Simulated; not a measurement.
# Be: a line through an energy map

How does the energy of Be (P6_3/mmc, No. 194; 2 atoms in the cell) vary with amplitude of mode 5 (501 cm⁻¹), at amplitude of mode 4 (501 cm⁻¹) = −0.045 Å?

The COD cell was measured well above room temperature, so it is larger than a cold one.

Method: DFT LDA+D3(BJ), scalar-relativistic, plane waves, PAW.

## 1. The starting structure

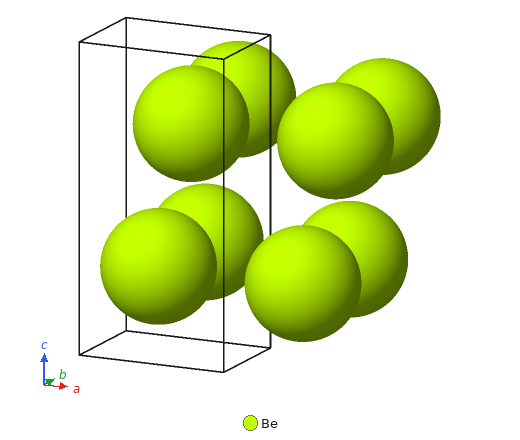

The starting structure, seen slightly off an axis (beryllium green). 2×2×1 cells are drawn.

Structure file:

```
Be
1.0
     2.17757    0.00000    0.00000
    -1.08878    1.88583    0.00000
     0.00000    0.00000    3.44867
Be
2
Cartesian
  0.0000 1.2572 0.8622
  1.0888 0.6286 2.5865
```

This cell was relaxed beforehand with the same method: volume 7.08 Å³/atom, gap on the mesh none (metal).

## 2. The scan

The energy is mapped over two normal modes frozen in (zone-centre modes of the cell shown).

The axes are (1) amplitude of mode 4 (501 cm⁻¹), largest displacement: 7 values from −0.134 Å; (2) amplitude of mode 5 (501 cm⁻¹), largest displacement: 7 values from −0.134 Å.

Nothing else is relaxed (the cell and all other modes fixed). Energies count from the relaxed high-symmetry cell. Points are written as (first, second).

The modes come from a phonon run on the reference cell, made beforehand.

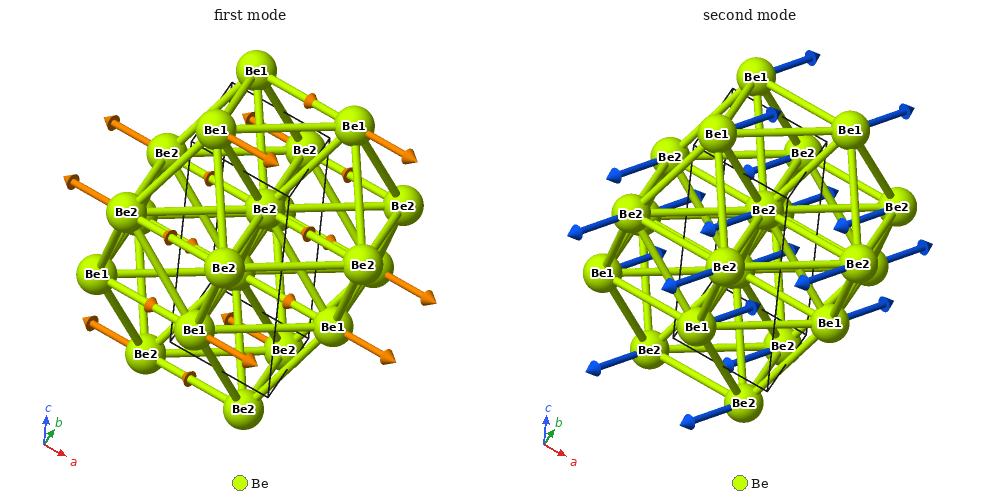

The reference structure; its two panels give the patterns of the first and the second mode as arrows.

The patterns, per unit of each coordinate (Å):

| atom | x1 | y1 | z1 | x2 | y2 | z2 |
| --- | --- | --- | --- | --- | --- | --- |
| Be1 | 1.000 | 0.000 | 0.000 | 0.000 | 1.000 | 0.000 |
| Be2 | -1.000 | 0.000 | 0.000 | 0.000 | -1.000 | 0.000 |

## 3. Point (−0.045 Å, −0.134 Å)

The input, input.yaml:

```yaml
crystal:
  lattice:
    - [2.1775662891, 0.0, 0.0]
    - [-1.0887831446, 1.8858277248, 0.0]
    - [0.0, 0.0, 3.4486688965]
  atoms:
    - { symbol: Be, position: [0.2772776639, 0.5956103351, 0.25] }
    - { symbol: Be, position: [0.7227223361, 0.4043896649, 0.75] }
basis:
  ecutwfc: 520.0
kpoints:
  mp_grid: { grid: [24, 24, 14] }
hamiltonian:
  xc: lda
  pseudopotentials: { kind: paw }
  dispersion: d3bj
scf:
  occupations: { method: gaussian, width: 0.15 }
output:
  forces: true
  stress: true
  eigenvalues: true
  write_density: true
  write_potential: true
  elf: true
  volumetric_format: npy
```

The run is started by

```sh
> dft run input.yaml --threads 1 --pin off --max-ram 2048MiB --backend cpu --events-out ev --progress --plain --runs-dir out
```

The log of the run:

```text
Warning: the engine holds no damping parameters fitted to this dispersion correction and functional, so the run takes those fitted to pbe (hamiltonian.dispersion, under Limitations)
Warning: RAYON_NUM_THREADS=1 ignored (pool sized by the plan → 1); use --threads N
Engine: dft, aarch64-unknown-linux-gnu
Pseudopotentials: kind: paw
Pseudopotential: Be, paw, valence charge 2, recommended cutoff 420 eV (normal), Be.paw
Functional definition: SPW92
  exchange = slater_x
  correlation = pw_c
Crystal: 2 atoms, lattice volume = 14.162 Å³
Basis set: ecut = 520 eV, 379 PW (Γ)
Bands: 6, of which v1, the nominal top of the filled ones, is band 2 counted from 1 (1 counted from 0)
Symmetry: 4 space group operations
Space group: P21/m (ITA 11), of the structure as read, at distance tolerance 2.4e-5 Å
k-points: 2320 of 8064
Non-local potential: Be, projectors of the file, l = 0: 2, l = 1: 2, l = 2: 1
PAW form: soft (Blöchl's): semilocal exchange-correlation on the pseudo side does not see the compensation charge
PAW frozen core: Be, regenerated for the run's functional, and the local potential with it (the file was generated under x = pbe(κ = 0.804, μ = 0.2195149727645171), c = pbe(β = 0.06672455060314922))
PAW one-centre angular grid: Be, 110 points (default); XC on 64 Gauss nodes
Initial density: superposition of atomic densities (neutral atoms: chi_scale 0, normalization atom), corrected by the library's trained network
Initial wavefunctions: pseudopotential atomic-orbital guess
Functional: x = slater, c = lda
SCF iter   1: F=—  HF=-177.097799 eV  |F-HF|=—  |Δ(HF+E_count)|=         —  Δρ=2.83e-3  dr2=7.14e-4  ethr=1.77e-3  ⟨swp⟩=5.3  Hψ=120921  notcnv=0
preconditioner: auto → none  [metal: Δε(μ)=0.013 eV  Ē_g=13.808 eV  σ=0.150 eV  W_gap=0.05  n_scr=2 (ndim 8)  ℏωp=19.7 eV  f_vac=0.000  D(μ)=0.13/eV (n_scr^D=0)  sad-step TF]
SCF iter   2: F=—  HF=-177.097454 eV  |F-HF|=—  |Δ(HF+E_count)|=   3.45e-4  Δρ=1.74e-3  dr2=2.76e-4  ethr=1.78e-5  ⟨swp⟩=1.2  Hψ=32901  notcnv=0
SCF iter   3: F=—  HF=-177.097317 eV  |F-HF|=—  |Δ(HF+E_count)|=   1.37e-4  Δρ=5.04e-5  dr2=9.84e-8  ethr=6.89e-6  ⟨swp⟩=1.0  Hψ=13910  notcnv=0
SCF iter   4: F=—  HF=-177.097315 eV  |F-HF|=—  |Δ(HF+E_count)|=   1.41e-6  Δρ=9.65e-6  dr2=8.13e-9  ethr=2.46e-9  ⟨swp⟩=2.0  Hψ=18563  notcnv=0
iter 5 did not close the SCF: its close was put off for the readings that it lacked (scf_convergence_deferred on its scf_iter line)
SCF iter   5: F=-177.097315 eV  HF=-177.097315 eV  |F-HF|=1.01e-11  |Δ(HF+E_count)|=   1.70e-9  Δρ=9.93e-7  dr2=7.37e-11  ethr=2.03e-10  ⟨swp⟩=1.0  Hψ=13910  notcnv=0
SCF iter   6: F=-177.097315 eV  HF=-177.097315 eV  |F-HF|=2.84e-14  |Δ(HF+E_count)|=  7.47e-12  Δρ=4.91e-8  dr2=1.50e-13  ethr=1.84e-12  ⟨swp⟩=3.5  Hψ=45851  notcnv=0
SCF 1 converged in 6 iterations: F = -177.097315 eV  dr2 = 1.50e-13
SCF converged after 6 iterations
Free energy (F): -177.097315 eV
Harris-Foulkes:  -177.097315 eV  (|F-HF|=2.84e-14)
Internal energy: -177.095899 eV  (E = F + TS)
E sigma→0 (E₀):  -177.096607 eV
Entropy (-TS):   -0.001417 eV (-0.708 meV/atom)
Fermi energy:    9.065772 eV
--- Per-component energies (eV) ---
  E_band       = 14.657204
  E_kinetic    = 45.572866
  E_local      = 5.640054  (includes V_loc(G=0)·N_el)
  E_nonlocal   = 9.950091
  E_hartree    = 0.088258
  E_xc         = -40.537031
  E_vxc        = -43.285112  (∫ρ·V_xc dr)
  E_paw        = -110.542397  (= ΣΔE_a)
  E_vpaw       = -3.397211  (= ΣTr[D̂ρ^β])
  E_aug_tail   = -0.000001  (compensation charges beyond the density's cutoff)
  E_ewald      = -86.532200
  E_disp       = -0.796114  (pairwise vdW)
  E_core_change = 0.060574  (= ΣΔE_core)
  E_smearing   = -0.001417  (= −TS)
  E_closure    = 0.000000  (closes the sum)
  Σ components = -177.097315   (vs F -177.097315, Δ=0.00e0)
--- Forces (eV/Å), atoms counted from 1 ---
  atom   1  Be     0.57304975     0.75119579     0.00000000
  atom   2  Be    -0.57304975    -0.75119579     0.00000000
  max |Σ_I F_I| component: 0.00e0 eV/Å
--- Stress (GPa, compression-positive) ---
        9.186806       1.998867       0.000000
        1.998867      -9.938453       0.000000
        0.000000       0.000000       5.424062
  P = ⅓ Tr σ = 1.5575 GPa (15.575 kbar)
--- Band table (eV; the first three rows and the last of 2320) ---
  k-point 0: bands = ["-2.8076", "4.0443", "10.5270", "25.5027", "27.6297", "27.7332"]
  k-point 1: bands = ["-2.7628", "3.7954", "10.8857", "25.5516", "27.6458", "27.7530"]
  k-point 2: bands = ["-2.6286", "3.1749", "11.8348", "25.6961", "27.6853", "27.8092"]
  k-point 2319: bands = ["4.9444", "4.9444", "11.2274", "11.2274", "21.6515", "21.6515"]
```

Wall time 40 s (1 thread of Arm Neoverse N1, shared host); peak memory 0.61 GiB.

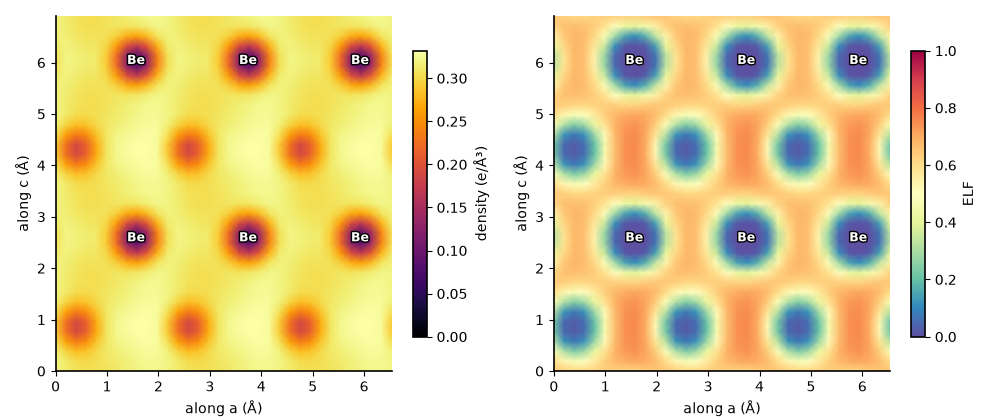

Density (left) and ELF (right) in a lattice plane of the grid's cell (edges 2.18 and 3.45 Å, at 0.404 of the third edge), which holds Be. Only atoms in the plane are labelled. Both are smooth fields of the valence electrons: close to the nuclei they are not physical.

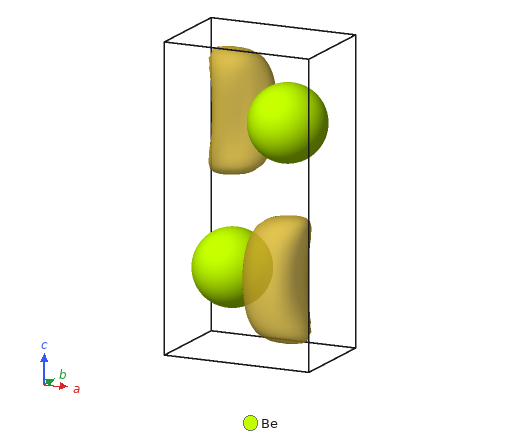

Surface of ELF = 0.70, drawn in one cell.

Maxima of ELF outside the ion cores: 0.76 between the atoms, 1.1 Å from Be.

That is 142 meV from the zero.

## 4. The run at (−0.045 Å, −0.089 Å)

The input, input.yaml:

```yaml
crystal:
  lattice:
    - [2.1775662891, 0.0, 0.0]
    - [-1.0887831446, 1.8858277248, 0.0]
    - [0.0, 0.0, 3.4486688965]
  atoms:
    - { symbol: Be, position: [0.2891292237, 0.6193134547, 0.25] }
    - { symbol: Be, position: [0.7108707763, 0.3806865453, 0.75] }
basis:
  ecutwfc: 520.0
kpoints:
  mp_grid: { grid: [24, 24, 14] }
hamiltonian:
  xc: lda
  pseudopotentials: { kind: paw }
  dispersion: d3bj
scf:
  occupations: { method: gaussian, width: 0.15 }
output:
  forces: true
  stress: true
  eigenvalues: true
```

The run is started by

```sh
> dft run input.yaml --threads 1 --pin off --max-ram 2048MiB --backend cpu --events-out ev --progress --plain --runs-dir out
```

The log of the run, shortened:

```text
Warning: the engine holds no damping parameters fitted to this dispersion correction and functional, so the run takes those fitted to pbe (hamiltonian.dispersion, under Limitations)
Warning: RAYON_NUM_THREADS=1 ignored (pool sized by the plan → 1); use --threads N
[...]
Pseudopotentials: kind: paw
Pseudopotential: Be, paw, valence charge 2, recommended cutoff 420 eV (normal), Be.paw
Functional definition: SPW92
[...]
Crystal: 2 atoms, lattice volume = 14.162 Å³
Basis set: ecut = 520 eV, 379 PW (Γ)
Bands: 6, of which v1, the nominal top of the filled ones, is band 2 counted from 1 (1 counted from 0)
Symmetry: 4 space group operations
Space group: P21/m (ITA 11), of the structure as read, at distance tolerance 2.4e-5 Å
k-points: 2320 of 8064
[...]
SCF iter   1: F=—  HF=-177.159419 eV  |F-HF|=—  |Δ(HF+E_count)|=         —  Δρ=2.63e-3  dr2=5.78e-4  ethr=1.77e-3  ⟨swp⟩=5.3  Hψ=120708  notcnv=0
[...]
SCF iter   6: F=-177.158979 eV  HF=-177.158979 eV  |F-HF|=1.14e-13  |Δ(HF+E_count)|=  1.42e-12  Δρ=5.12e-8  dr2=1.53e-13  ethr=1.25e-12  ⟨swp⟩=1.0  Hψ=35308  notcnv=0
[...]
SCF converged after 6 iterations
Free energy (F): -177.158979 eV
[...]
E sigma→0 (E₀):  -177.158192 eV
Entropy (-TS):   -0.001572 eV (-0.786 meV/atom)
Fermi energy:    9.030766 eV
[...]
--- Forces (eV/Å), atoms counted from 1 ---
  atom   1  Be     0.51631487     0.60977667     0.00000000
  atom   2  Be    -0.51631487    -0.60977667     0.00000000
[...]
--- Stress (GPa, compression-positive) ---
        6.468788       2.505586       0.000000
        2.505586      -6.780869       0.000000
        0.000000       0.000000       2.929663
  P = ⅓ Tr σ = 0.8725 GPa (8.725 kbar)
--- Band table (eV; the first three rows and the last of 2320) ---
  k-point 0: bands = ["-2.8092", "4.0583", "10.5228", "25.6986", "27.1521", "28.1590"]
[...]
```

It took 29 s on 1 thread of Arm Neoverse N1, shared host; peak memory 0.63 GiB.

That is 80 meV from the zero.

(Continued in part 2 of 2.)
